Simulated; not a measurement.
# GaSb: electronic free energy of the static lattice less the lowest against volume, fitted and tested on a withheld row

The database entry behind the starting cell differs from later determinations by our own check (about 0.4 % long), so it need not match the best structure at ambient conditions.

System: GaSb, 1 Ga and 1 Sb in the cell, space group F-43m. From the study “GaSb (F-43m): a volume series of phonon spectra”.

Method: DFT PBEsol, scalar-relativistic, plane waves, PAW; PAW set soft_1. Settings shared by all rows: cutoff 420 eV, 12×12×12 k-mesh, Methfessel-Paxton occupations, smearing width 0.2 eV, search for lower states off, PAW set soft 1. This functional closes the gap of a crystal that is a semiconductor, so the runs use smearing; on a Γ-centred mesh partly filled states at the band edge can then soften the optical modes and make the results hang on the k-mesh, which was not tested here. The gap is near zero in part of this series and the runs use smearing, so partly filled states at the band edge can make or hide a soft mode on these k-meshes; denser meshes were not tried.

Each row is one run; the cell is scaled evenly and the fractional positions agree within 0.0002.

The table, with one value held back (times on 8 threads of Arm Neoverse V2, shared host):

```tsv
volume (Å³/atom)	electronic free energy of the static lattice less the lowest (meV/atom)	time
27.678	3.355	1.1 s
28.106	0.054	1.3 s
28.962	0.000	1.1 s
29.39	?	1.1 s
29.961	9.442	1.4 s
```

Fit the rows given and predict the electronic free energy of the static lattice less the lowest at volume = 29.39 Å³/atom.

**Law.** Energy against volume follows the Birch–Murnaghan form, which is a polynomial in the Eulerian strain: second order (which fixes B′ at 4), a parabola in t = (V/28.962)^(−2/3) − 1. In symbols, E = c0 + c1 t + c2 t², with electronic free energy of the static lattice less the lowest in meV/atom.

**Fit.** Least squares on 4 rows gives c0 = -0.011306, c1 = -198.667 and c2 = 10036.4.

```tsv
volume (Å³/atom)	t	computed	fit	computed − fit
27.678	0.030693	3.355	3.3458	0.0092
28.106	0.020202	0.054	0.0714	-0.0174
28.962	0	0.000	-0.0113	0.0113
29.961	-0.022354	9.442	9.4451	-0.0031
```

The slope vanishes at t = 0.009897, so the minimum lies at V = 28.962 × (1 + t)^(−3/2) = 28.54 Å³/atom. There B = V d²E/dV² = (4/9)(1 + t)² (d²E/dt²) / V = 51.1 GPa.

**Prediction.** At volume = 29.39 Å³/atom, t = -0.0097322, so the law predicts 2.8728 meV/atom. The computed value is 2.891 meV/atom, 0.0182 above the prediction. The row lies between fitted rows, so this is an interpolation.

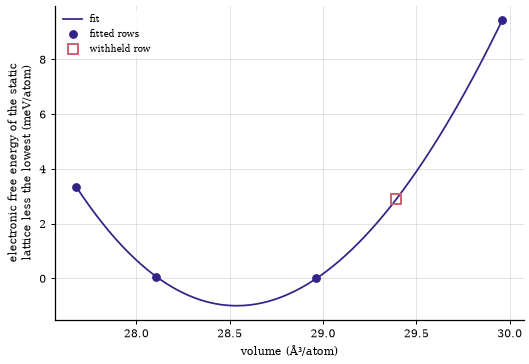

The rows, the fitted law and the withheld row.

[Logs are printed without paths, hosts, clocks, repeated set-up lines and the standing remarks that a program may print on its own settings, such as how far it seeks lower states.]

[Hosts, paths, dates, database ids (printed as entryN), source tags and the programs' standing remarks are cut or masked in the printed files.]

[A step with changed settings may run another functional than the one named; its input shows which.]
